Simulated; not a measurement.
# How the atoms of HfSeS vibrate

HfSeS, trigonal, space group P3m1 (No. 156), a = 3.625 Å and c = 5.874 Å. The arrows show how the atoms move in two of the vibrations at the zone centre; half a period later all arrows turn round. Modes computed with PBEsol+D4 by linear response (a plane-wave cutoff of 420 eV and 12 × 12 × 6 k-points), at the computed lattice constants.

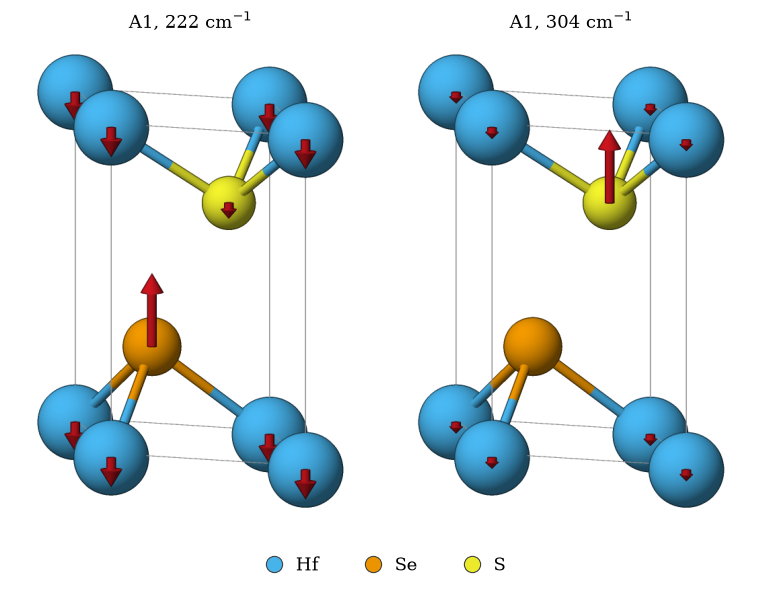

The A1 mode at 222 cm⁻¹: Se has 72 % of the kinetic energy. The A1 mode at 304 cm⁻¹: S has 88 % of the kinetic energy.

Whether HfSeS takes this structure at room conditions isn't tested here.

Cost of the run (DFPT phonons, PBEsol+D4, HfSeS, 3 atoms, k-mesh 12×12×6, cutoff 420 eV): 95 s of wall time on 4 threads of Arm Neoverse V2, shared host.
